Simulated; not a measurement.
# Energy of MoTe2 along a shift of atoms along one path

System: MoTe2 (P1, 9 atoms in the cell).
Method: DFT PBE, scalar-relativistic, plane waves, PAW, PAW set soft_1, no spin polarisation.

The 5 runs differ only in the geometry, by a shift of atoms along one path in a fixed cell. The shift s is measured from run 3: Te3 moves along the Cartesian direction (0.00, −1.00, 0.00), and Te5 and Te6 with it in fixed proportion. The structure derives from a Materials Project entry.

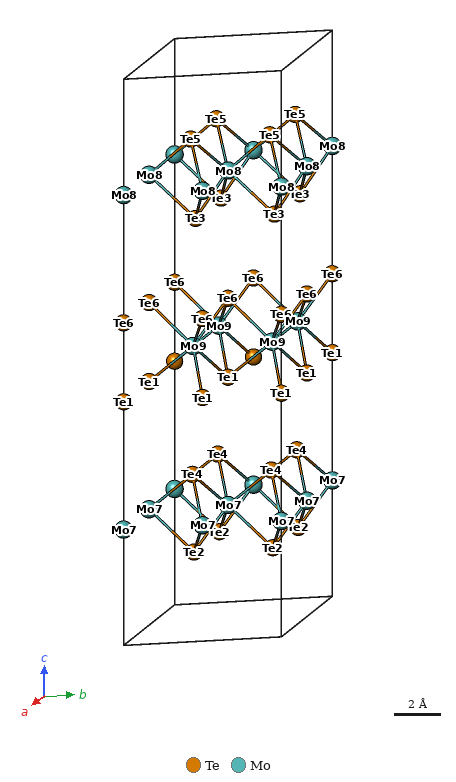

Figure 1. The structure of run 3 (ball-and-stick view of the 2 × 2 repeat of the cell, with the vacuum cut short, seen slightly off an axis; atoms are numbered from 1 in the order of the input).

**Input of run 3**
```yaml
crystal:
  lattice:
    - [3.556151616, 0.0, 0.0]
    - [-1.778075808, 3.0797176391, 0.0]
    - [0.0, 0.0, 32.152875949]
  atoms:
    - { symbol: Te, position: [0.000168691, 0.0006219177, 0.9437597132] }
    - { symbol: Te, position: [0.302199469, 0.6666639714, 0.7054970517] }
    - { symbol: Te, position: [0.3514032661, 0.7028063434, 0.182047014] }
    - { symbol: Te, position: [0.3646316682, 0.66666758, 0.817952986] }
    - { symbol: Te, position: [0.315359965, 0.6307198654, 0.2945029483] }
    - { symbol: Te, position: [-0.000334759, -0.0007434897, 0.0562402868] }
    - { symbol: Mo, position: [-4.29969e-05, -5.909e-07, 0.7617063089] }
    - { symbol: Mo, position: [-2.42183e-05, -4.86148e-05, 0.2382936911] }
    - { symbol: Mo, position: [0.333274256, 0.6666234184, 0.0] }
basis:
  ecutwfc: 420
kpoints:
  mp_grid: { grid: [9, 9, 1] }
hamiltonian:
  xc: pbe
  pseudopotentials: { kind: paw, paw: { folder: soft_1 } }
scf:
  occupations: { method: gaussian, width: 0.05 }
output:
  forces: true
  stress: true
  eigenvalues: true
```

Command:
```bash
dft run input.yaml --threads 4 --pin off --max-ram 8192MiB --backend cpu --events-out ev --progress --plain --runs-dir out
```

Run 4 differs from it as follows:
```diff
-    - { symbol: Te, position: [0.000168691, 0.0006219177, 0.9437597132] }
-    - { symbol: Te, position: [0.302199469, 0.6666639714, 0.7054970517] }
-    - { symbol: Te, position: [0.3514032661, 0.7028063434, 0.182047014] }
-    - { symbol: Te, position: [0.3646316682, 0.66666758, 0.817952986] }
-    - { symbol: Te, position: [0.315359965, 0.6307198654, 0.2945029483] }
-    - { symbol: Te, position: [-0.000334759, -0.0007434897, 0.0562402868] }
-    - { symbol: Mo, position: [-4.29969e-05, -5.909e-07, 0.7617063089] }
-    - { symbol: Mo, position: [-2.42183e-05, -4.86148e-05, 0.2382936911] }
-    - { symbol: Mo, position: [0.333274256, 0.6666234184, 0.0] }
+    - { symbol: Te, position: [-0.0004532267, -0.0006219177, 0.9437597132] }
+    - { symbol: Te, position: [0.3022021642, 0.6666693619, 0.7054970517] }
+    - { symbol: Te, position: [0.3152635893, 0.6305269899, 0.182047014] }
+    - { symbol: Te, position: [0.3646307548, 0.6666657533, 0.817952986] }
+    - { symbol: Te, position: [0.3513067664, 0.702613468, 0.2945029483] }
+    - { symbol: Te, position: [0.0004087306, 0.0007434897, 0.0562402868] }
+    - { symbol: Mo, position: [-4.2406e-05, 5.909e-07, 0.7617063089] }
+    - { symbol: Mo, position: [2.43965e-05, 4.86148e-05, 0.2382936911] }
+    - { symbol: Mo, position: [0.3333175042, 0.6667099149, 0.0] }
```

**Results, with one run withheld**

```tsv
run	shift s of Te3 (Å)	free energy per atom, from the lowest run given (meV)	pressure (GPa)	gap on the mesh (eV)	force along the path (eV/Å)
1	−0.2227	66.22	0.79	0.97	3.977
2	−0.1114	24.98	0.40	1.01	2.683
3	0.0000	0.00	0.16	1.04	1.350
4	0.2226	?	?	?	?
5	0.3340	25.07	0.40	1.02	−2.693
```

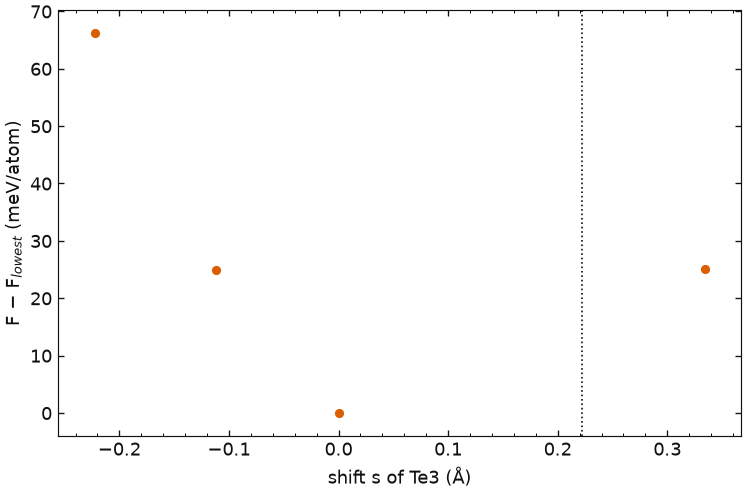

Figure 2. Free energy per atom of the runs given; the dotted line marks run 4.

Estimate the energy of run 4 from the others.

A quadratic polynomial in the coordinate, fitted to the 4 runs given, misses them by at most 0.09 meV per atom. With x = s − 0.0000, it reads F = 0.061916 − 148.39 x + 668.4 x² (meV per atom). At run 4 it gives 0.15 meV per atom, and the run itself gives 0.01. The slope of the fit gives a force −dF/ds of −1.343 eV/Å along the path (summed over the atoms that move), and the printed forces give −1.352 eV/Å. The fit has its minimum at s = 0.1110 Å. The gap on the mesh lies between 0.97 eV (run 1) and 1.04 eV (run 4); run 4 has 1.04 eV. These are gaps of this functional on this mesh, which can miss the band edges; they aren't the measured gap.

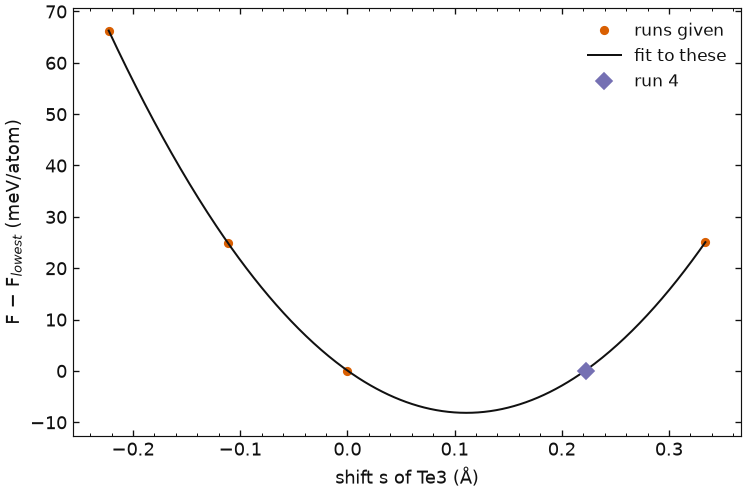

Figure 3. The fit and the withheld run.

**Output, shortened to warnings, some set-up lines, iterations and results (run 4)**
```
Basis set: ecut = 420 eV, 6797 PW (Γ), exchange–correlation on 48×48×432 points (8 copies of the dense FFT grid, shifted against one another)
Symmetry: 1 space group operations
k-points: 41 of 81 (time reversal used)
Initial density: superposition of atomic densities (neutral atoms: chi_scale 0, normalization atom)
[...]
SCF iter   1: F=—  HF=-56752.697173 eV  |F-HF|=—  |Δ(HF+E_count)|=         —  Δρ=4.05e-2  dr2=7.96e0  ethr=3.10e-3  ⟨swp⟩=10.0  Hψ=14829  notcnv=0  defer=3
SCF iter   2: F=—  HF=-56751.372353 eV  |F-HF|=—  |Δ(HF+E_count)|=    1.32e0  Δρ=1.83e-2  dr2=4.86e0  ethr=3.10e-3  ⟨swp⟩=3.0  Hψ=6036  notcnv=0  defer=262
SCF iter   3: F=—  HF=-56750.894450 eV  |F-HF|=—  |Δ(HF+E_count)|=   4.78e-1  Δρ=1.24e-2  dr2=6.52e-1  ethr=3.10e-3  ⟨swp⟩=2.6  Hψ=4212  notcnv=0  defer=139
SCF iter   4: F=—  HF=-56750.749461 eV  |F-HF|=—  |Δ(HF+E_count)|=   1.45e-1  Δρ=3.14e-3  dr2=5.23e-2  ethr=4.72e-4  ⟨swp⟩=2.1  Hψ=4878  notcnv=0  defer=139
SCF iter   5: F=—  HF=-56750.742475 eV  |F-HF|=—  |Δ(HF+E_count)|=   6.99e-3  Δρ=8.18e-4  dr2=4.57e-3  ethr=3.79e-5  ⟨swp⟩=2.0  Hψ=4127  notcnv=0  defer=139
SCF iter   6: F=—  HF=-56750.743354 eV  |F-HF|=—  |Δ(HF+E_count)|=   8.79e-4  Δρ=7.72e-4  dr2=7.20e-3  ethr=3.31e-6  ⟨swp⟩=2.4  Hψ=4652  notcnv=0  defer=139
SCF iter   7: F=—  HF=-56750.742792 eV  |F-HF|=—  |Δ(HF+E_count)|=   5.62e-4  Δρ=2.12e-4  dr2=4.52e-4  ethr=3.31e-6  ⟨swp⟩=2.0  Hψ=3892  notcnv=0  defer=139
SCF iter   8: F=—  HF=-56750.742807 eV  |F-HF|=—  |Δ(HF+E_count)|=   1.52e-5  Δρ=6.23e-5  dr2=1.28e-4  ethr=3.28e-7  ⟨swp⟩=2.8  Hψ=4119  notcnv=0  defer=139
SCF iter   9: F=—  HF=-56750.742804 eV  |F-HF|=—  |Δ(HF+E_count)|=   2.47e-6  Δρ=3.11e-5  dr2=1.28e-5  ethr=9.26e-8  ⟨swp⟩=2.0  Hψ=3928  notcnv=0  defer=139
SCF iter  10: F=—  HF=-56750.743005 eV  |F-HF|=—  |Δ(HF+E_count)|=   2.01e-4  Δρ=1.04e-5  dr2=7.20e-7  ethr=9.31e-9  ⟨swp⟩=2.0  Hψ=4286  notcnv=0  defer=139
SCF iter  11: F=—  HF=-56750.743006 eV  |F-HF|=—  |Δ(HF+E_count)|=   4.01e-7  Δρ=3.99e-6  dr2=2.44e-7  ethr=5.22e-10  ⟨swp⟩=2.9  Hψ=6797  notcnv=0  defer=139
SCF iter  12: F=—  HF=-56750.743006 eV  |F-HF|=—  |Δ(HF+E_count)|=   2.51e-8  Δρ=2.17e-6  dr2=1.04e-7  ethr=7.25e-11  ⟨swp⟩=13.0  Hψ=13378  notcnv=0
SCF iter  13: F=-56750.743006 eV  HF=-56750.743006 eV  |F-HF|=5.07e-9  |Δ(HF+E_count)|=   3.29e-9  Δρ=8.56e-7  dr2=8.79e-9  ethr=7.25e-11  ⟨swp⟩=4.0  Hψ=9710  notcnv=0
SCF 1 converged in 13 iterations: F = -56750.743006 eV  dr2 = 8.79e-9
SCF converged after 13 iterations
Free energy (F): -56750.743006 eV
Harris-Foulkes:  -56750.743006 eV  (|F-HF|=5.07e-9)
Internal energy: -56750.743006 eV  (E = F + TS)
E sigma→0 (E₀):  -56750.743006 eV
Fermi energy:    6.637835 eV
--- Per-component energies (eV) ---
  E_band       = -2569.477567
  E_kinetic    = 2298.959613
  E_local      = -94207.059332  (includes V_loc(G=0)·N_el)
  E_nonlocal   = 847.195518
  E_hartree    = 46310.932554
  E_xc         = -1261.036385
  E_vxc        = -1267.676890  (∫ρ·V_xc dr)
  E_paw        = -37668.165625  (= ΣΔE_a)
  E_vpaw       = -2862.765530  (= ΣTr[D̂ρ^β])
  E_aug_tail   = 0.000681  (compensation charges beyond the density's cutoff)
  E_ewald      = 26928.429970
  E_smearing   = -0.000000  (= −TS)
  E_closure    = -0.000000  (closes the sum)
  Σ components = -56750.743006   (vs F -56750.743006, Δ=0.00e0)
--- Forces (eV/Å), atoms counted from 1 ---
  atom   1  Te     0.00405199     0.01267585     0.00019722
  atom   2  Te     0.67487957    -0.05991275    -0.09525085
  atom   3  Te    -0.00000137     0.73984028    -0.10339049
  atom   4  Te    -0.67905442    -0.06072124     0.09617112
  atom   5  Te     0.00000181    -0.61495194     0.08815915
  atom   6  Te    -0.00174926    -0.01500784    -0.00022526
  atom   7  Mo     0.00127379     0.12053283    -0.00115725
  atom   8  Mo    -0.00000068    -0.12188606     0.01550655
  atom   9  Mo     0.00059868    -0.00056895     0.00001730
  max |Σ_I F_I| component: 2.75e-5 eV/Å
--- Stress (GPa, compression-positive) ---
        0.078044       0.001311      -1.108368
        0.001311       0.081177      -1.127107
       -1.108368      -1.127107       0.316215
  P = ⅓ Tr σ = 0.1585 GPa (1.585 kbar)
```

Run times: 5 timed runs behind this (PBE single point; inputs of 9 atoms) needed 60 to 67 s of wall time each (median 63 s), on 4 threads of Arm Neoverse N1. The hosts were shared, so the times are rough. The program was a development build.
